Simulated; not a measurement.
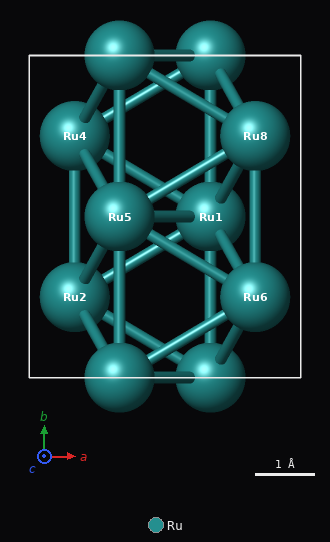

**Figure 1.** The input geometry (ball-and-stick view of the cell of the calculation, along the c axis; atoms are numbered from 1 in the order of the input). An atom can appear more than once, as a periodic image. Near neighbours in the periodic cell (some may lie outside the picture): Ru has 12 Ru at 2.65 to 2.75 Å.

# Run report: Ru, single-point calculation

- system: Ru (Cmcm, 8 atoms in the cell)
- method: DFT, PBE, plane waves, PAW, no spin polarisation

The structure derives from a Materials Project entry. Figures and captions count atoms from 1; the log counts them from 0 in places.

Output:
```
Engine: dft, x86_64-unknown-linux-gnu
Pseudopotentials: kind: paw
Pseudopotential: Ru, paw, valence charge 16, recommended cutoff 420 eV (normal), Ru.paw
Functional definition: PBE
  parameter kappa = 0.804
  parameter beta = 0.06672455060314922
  exchange = pbe_x(kappa = kappa, mu = beta*pi^2/3)
  correlation = pbe_c(beta = beta)
Crystal: 8 atoms, lattice volume = 109.841 Å³
Basis set: ecut = 420 eV, 2131 PW (Γ), exchange–correlation on 64×80×60 points (8 copies of the dense FFT grid, shifted against one another)
Bands: 77, of which v1, the nominal top of the filled ones, is band 64 counted from 1 (63 counted from 0)
Symmetry: 32 space group operations
Space group: Cmcm (ITA 63), of the structure as read, at distance tolerance 4.8e-5 Å
k-points: 100 of 448
Non-local potential: Ru, projectors of the file, l = 0: 3, l = 1: 2, l = 2: 2, l = 3: 1
PAW form: soft (Blöchl's): semilocal exchange-correlation on the pseudo side does not see the compensation charge
PAW one-centre angular grid: Ru, 590 points (default); XC on 64 Gauss nodes
Initial density: superposition of atomic densities (neutral atoms: chi_scale 0, normalization atom), corrected by the library's trained network
Initial wavefunctions: pseudopotential atomic-orbital guess
Functional: x = pbe(κ = 0.804, μ = 0.2195149727645171), c = pbe(β = 0.06672455060314922)
SCF iter   1: F=—  HF=-47029.459183 eV  |F-HF|=—  |Δ(HF+E_count)|=         —  Δρ=6.45e-3  dr2=9.12e-3  ethr=1.77e-3  ⟨swp⟩=5.2  Hψ=24154  notcnv=0
preconditioner: auto → Kerker (q_TF=auto, 2.799 Å⁻¹)  [metal: Δε(μ)=0.011 eV  Ē_g=4.863 eV  σ=0.100 eV  W_gap=0.06  n_scr=38 (ndim 8)  ℏωp=28.3 eV  f_vac=0.000  D(μ)=7.41/eV (n_scr^D=82)]
SCF iter   2: F=—  HF=-47029.463659 eV  |F-HF|=—  |Δ(HF+E_count)|=   4.48e-3  Δρ=6.20e-3  dr2=8.44e-3  ethr=7.13e-6  ⟨swp⟩=2.0  Hψ=13531  notcnv=0  κ⁻¹=1.0e0(r=1)
SCF iter   3: F=—  HF=-47029.472866 eV  |F-HF|=—  |Δ(HF+E_count)|=   9.21e-3  Δρ=2.89e-3  dr2=1.98e-3  ethr=6.59e-6  ⟨swp⟩=1.0  Hψ=7282  notcnv=0  κ⁻¹=7.4e-3(r=2)
SCF iter   4: F=—  HF=-47029.475361 eV  |F-HF|=—  |Δ(HF+E_count)|=   2.49e-3  Δρ=6.65e-4  dr2=1.89e-4  ethr=1.55e-6  ⟨swp⟩=2.0  Hψ=10042  notcnv=0  κ⁻¹=4.2e-4(r=3)
SCF iter   5: F=—  HF=-47029.475383 eV  |F-HF|=—  |Δ(HF+E_count)|=   2.17e-5  Δρ=5.16e-4  dr2=1.03e-4  ethr=1.48e-7  ⟨swp⟩=1.0  Hψ=7285  notcnv=0  κ⁻¹=1.3e-4(r=4)
SCF iter   6: F=—  HF=-47029.475404 eV  |F-HF|=—  |Δ(HF+E_count)|=   2.07e-5  Δρ=1.68e-4  dr2=6.78e-6  ethr=8.07e-8  ⟨swp⟩=2.9  Hψ=14021  notcnv=0  κ⁻¹=1.5e-5(r=5)
SCF iter   7: F=—  HF=-47029.475412 eV  |F-HF|=—  |Δ(HF+E_count)|=   7.99e-6  Δρ=1.63e-4  dr2=1.91e-5  ethr=5.30e-9  ⟨swp⟩=2.0  Hψ=13706  notcnv=0  κ⁻¹=3.0e-6(r=6)
SCF iter   8: F=—  HF=-47029.475411 eV  |F-HF|=—  |Δ(HF+E_count)|=   5.39e-7  Δρ=2.55e-5  dr2=2.69e-7  ethr=5.30e-9  ⟨swp⟩=2.0  Hψ=13711  notcnv=0  κ⁻¹=4.3e-8(r=7)
SCF iter   9: F=—  HF=-47029.475411 eV  |F-HF|=—  |Δ(HF+E_count)|=   2.55e-8  Δρ=3.00e-5  dr2=3.50e-7  ethr=7.81e-11  ⟨swp⟩=6.5  Hψ=24173  notcnv=0  κ⁻¹=2.2e-8(r=8)
SCF iter  10: F=—  HF=-47029.475411 eV  |F-HF|=—  |Δ(HF+E_count)|=   6.21e-8  Δρ=1.14e-5  dr2=1.01e-7  ethr=2.10e-10  ⟨swp⟩=2.0  Hψ=13420  notcnv=0  κ⁻¹=1.1e-9(r=8)
SCF iter  11: F=-47029.475411 eV  HF=-47029.475411 eV  |F-HF|=4.25e-9  |Δ(HF+E_count)|=   6.32e-9  Δρ=7.52e-6  dr2=4.11e-8  ethr=7.81e-11  ⟨swp⟩=3.0  Hψ=20891  notcnv=0
SCF 1 converged in 11 iterations: F = -47029.475411 eV  dr2 = 4.11e-8
  greatest PAW one-centre occupation: 0.998 electrons in one spin orbital (limit 2), on the Ru atom at site 7 (counted from 0), in its partial waves of l = 0
```

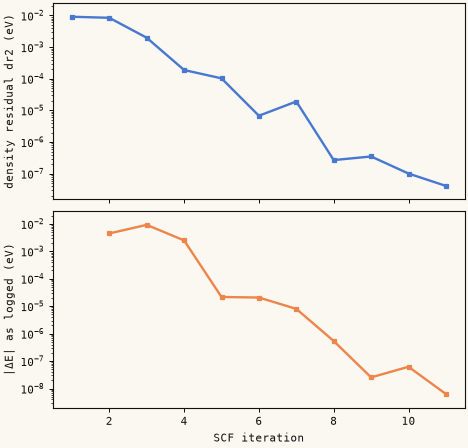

**Figure 2.** Convergence of the self-consistent field: density residual dr2 and size of the energy change against the SCF iteration. The residual comes down, with one marked jump up, by a factor of about 3, at step 7.

```
SCF converged after 11 iterations
Stability not checked: this state was not tested for a lower state beside it, because the mixer in use, unlike msr1, does not test its closes by its own steps (another_mixer; see scf.mixing.algorithm and scf.lower_state_search)
Free energy (F): -47029.475411 eV
Harris-Foulkes:  -47029.475411 eV  (|F-HF|=4.25e-9)
Internal energy: -47029.438318 eV  (E = F + TS)
E sigma→0 (E₀):  -47029.456864 eV
Entropy (-TS):   -0.037093 eV (-4.637 meV/atom)
Fermi energy:    23.219755 eV
--- Per-component energies (eV) ---
  E_band       = -461.215775
  E_kinetic    = 4111.794159
  E_local      = -10157.280564  (includes V_loc(G=0)·N_el)
  E_nonlocal   = 2743.391411
  E_hartree    = 3263.571562
  E_xc         = -1524.391373
  E_vxc        = -1913.841140  (∫ρ·V_xc dr)
  E_paw        = -27685.281497  (= ΣΔE_a)
  E_vpaw       = -1772.446105  (= ΣTr[D̂ρ^β])
  E_aug_tail   = -0.001530  (compensation charges beyond the density's cutoff)
  E_ewald      = -17781.240486
  E_smearing   = -0.037093  (= −TS)
  E_closure    = -0.000000  (closes the sum)
  Σ components = -47029.475411   (vs F -47029.475411, Δ=0.00e0)
--- Forces (eV/Å), atoms counted from 1 ---
  atom   1  Ru     0.00065340    -0.00000000     0.00000000
  atom   2  Ru     0.00065340    -0.00000000    -0.00000000
  atom   3  Ru     0.00065340    -0.00000000     0.00000000
  atom   4  Ru     0.00065340    -0.00000000    -0.00000000
  atom   5  Ru    -0.00065340     0.00000000    -0.00000000
  atom   6  Ru    -0.00065340     0.00000000     0.00000000
  atom   7  Ru    -0.00065340     0.00000000    -0.00000000
  atom   8  Ru    -0.00065340     0.00000000    -0.00000000
  max |Σ_I F_I| component: 9.76e-19 eV/Å
--- Stress (GPa, compression-positive) ---
        6.539234      -0.000000      -0.000000
       -0.000000      -3.645687       0.000000
       -0.000000       0.000000      -0.006669
  P = ⅓ Tr σ = 0.9623 GPa (9.623 kbar)
--- Band table (eV; the first three rows and the last of 100) ---
  k-point 0: bands = ["-49.9097", "-49.7487", "-49.7487", "-49.7326", "-49.7129", "-49.6807", "-49.6807", "-49.6726", "-20.3807", "-20.2201", "-20.0269", "-20.0128", "-20.0128", "-19.9298", "-19.9298", "-19.9286", "-19.9286", "-19.8951", "-19.7595", "-19.7595", "-19.7383", "-19.5940", "-19.5940", "-19.5607", "-19.5483", "-19.5483", "-19.4910", "-19.4637", "-19.4564", "-19.3225", "-19.3006", "-19.2727", "15.2829", "17.0848", "17.1394", "17.7414", "17.8698", "18.0318", "18.0318", "18.5576", "18.5576", "18.7682", "18.7682", "19.3224", "19.3224", "20.0422", "20.1942", "20.1942", "20.3971", "20.8267", "20.9023", "21.0255", "21.0255", "21.1116", "21.2282", "21.5367", "21.5440", "21.6190", "21.6190", "21.7469", "21.8782", "21.9013", "23.2634", "23.2634", "24.3398", "24.3955", "24.4947", "24.6042", "24.6042", "24.6703", "24.7173", "24.7173", "25.0505", "25.0624", "26.6945", "26.6945", "27.3049"]
  k-point 1: bands = ["-49.9023", "-49.7461", "-49.7461", "-49.7303", "-49.7205", "-49.6833", "-49.6833", "-49.6749", "-20.3404", "-20.2496", "-20.0632", "-20.0384", "-20.0384", "-20.0170", "-20.0170", "-19.8446", "-19.8060", "-19.8060", "-19.7947", "-19.7947", "-19.7278", "-19.6023", "-19.6023", "-19.5434", "-19.5129", "-19.5129", "-19.4847", "-19.4673", "-19.4577", "-19.3290", "-19.3168", "-19.3069", "15.4560", "17.1413", "17.2191", "17.2794", "18.0328", "18.0328", "18.4750", "18.5744", "18.5744", "18.9122", "18.9122", "19.0957", "19.0957", "20.1642", "20.1755", "20.3121", "20.4967", "20.4967", "20.7421", "20.7850", "20.8677", "20.8677", "21.0119", "21.4323", "21.5837", "21.5837", "21.8402", "21.9704", "22.1509", "22.7215", "23.2899", "23.2899", "23.9226", "24.3436", "24.3647", "24.3647", "24.4090", "24.5729", "24.7097", "24.7097", "24.8612", "25.0507", "26.8420", "26.8420", "27.0012"]
  k-point 2: bands = ["-49.8812", "-49.7421", "-49.7387", "-49.7387", "-49.7238", "-49.6906", "-49.6906", "-49.6814", "-20.2947", "-20.2248", "-20.1447", "-20.1158", "-20.1158", "-20.0451", "-20.0451", "-19.8289", "-19.8289", "-19.7397", "-19.7088", "-19.7088", "-19.6978", "-19.6057", "-19.6057", "-19.5163", "-19.4984", "-19.4665", "-19.4627", "-19.4627", "-19.4480", "-19.4338", "-19.3474", "-19.3246", "15.9432", "17.0031", "17.2800", "17.4193", "18.0488", "18.0488", "18.4685", "18.4685", "19.0104", "19.0104", "19.0197", "19.1693", "19.2998", "19.2998", "20.1913", "20.4995", "20.4995", "20.5332", "20.5683", "20.6312", "20.7690", "20.8403", "20.8403", "21.1819", "21.5229", "21.5229", "21.9263", "22.4851", "22.6421", "22.6954", "23.2367", "23.2367", "23.8481", "23.8481", "23.9082", "24.0802", "24.2920", "24.3816", "24.8053", "24.9061", "24.9061", "25.0171", "26.1659", "27.1181", "27.1181"]
  k-point 99: bands = ["-49.7409", "-49.7409", "-49.7409", "-49.7409", "-49.7314", "-49.7314", "-49.7314", "-49.7314", "-20.1432", "-20.1432", "-20.1432", "-20.1432", "-20.0778", "-20.0778", "-20.0778", "-20.0778", "-19.6105", "-19.6105", "-19.6105", "-19.6105", "-19.6086", "-19.6086", "-19.6086", "-19.6086", "-19.4934", "-19.4934", "-19.4934", "-19.4934", "-19.4874", "-19.4874", "-19.4874", "-19.4874", "17.7868", "17.7868", "17.7868", "17.7868", "18.0677", "18.0677", "18.0677", "18.0677", "19.2462", "19.2462", "19.2462", "19.2462", "19.5726", "19.5726", "19.5726", "19.5726", "20.4112", "20.4112", "20.4112", "20.4112", "21.2418", "21.2418", "21.2418", "21.2418", "21.8530", "21.8530", "21.8530", "21.8530", "22.0431", "22.0431", "22.0431", "22.0431", "24.4590", "24.4590", "24.4590", "24.4590", "24.6233", "24.6233", "24.6233", "24.6233", "25.5068", "25.5068", "25.5068", "25.5068", "25.8966"]
```

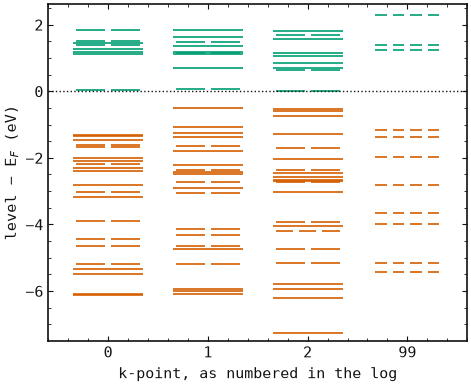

**Figure 3.** Kohn–Sham levels near the Fermi level (dotted) at the few k-points that the log prints; levels within 0.02 eV of each other stand side by side. The system is metallic on the full mesh.

This output came from the following input.

The input:
```yaml
crystal:
  lattice:
    - [4.6433174325, 0.0, 0.0]
    - [0.0, 5.508621624, 0.0]
    - [0.0, 0.0, 4.2943202304]
  atoms:
    - { symbol: Ru, position: [0.6676156137, 0.5, 0.25] }
    - { symbol: Ru, position: [0.1676156137, 0.25, 0.25] }
    - { symbol: Ru, position: [0.6676156137, 0.0, 0.25] }
    - { symbol: Ru, position: [0.1676156137, 0.75, 0.25] }
    - { symbol: Ru, position: [0.3323843863, 0.5, 0.75] }
    - { symbol: Ru, position: [0.8323843863, 0.25, 0.75] }
    - { symbol: Ru, position: [0.3323843863, 0.0, 0.75] }
    - { symbol: Ru, position: [0.8323843863, 0.75, 0.75] }
basis:
  ecutwfc: 420
kpoints:
  mp_grid: { grid: [8, 7, 8] }
hamiltonian:
  xc: pbe
scf:
  occupations: { method: gaussian, width: 0.1 }
  mixing: { algorithm: broyden, beta: 0.05 }
output:
  forces: true
  eigenvalues: true
  stress: true
```

Command:
```bash
dft run input.yaml --threads 8 --pin off --max-ram 28672MiB --backend cpu --events-out ev --progress --plain --runs-dir out
```

Results in brief:

| quantity | value |
| --- | --- |
| outcome | converged |
| space group (tolerance 0.01 Å) | Cmcm (63) |
| electrons treated | 128 |
| free energy | −47029.4754 eV |
| Fermi energy | 23.220 eV |
| gap on the k-point mesh | none (metallic) |
| pressure | 0.96 GPa |
| largest force (length of the vector) | 0.001 eV/Å |
| hardware | 8 threads of Intel Xeon (Granite Rapids), 32 GiB of memory available, shared host |
| wall time | 5.8 s (CPU time 42 s) |
| peak memory | 1 GiB |

Remarks:

Settings chosen away from the usual ones: scf.mixing.algorithm set to broyden; scf.mixing.beta set to 0.05.
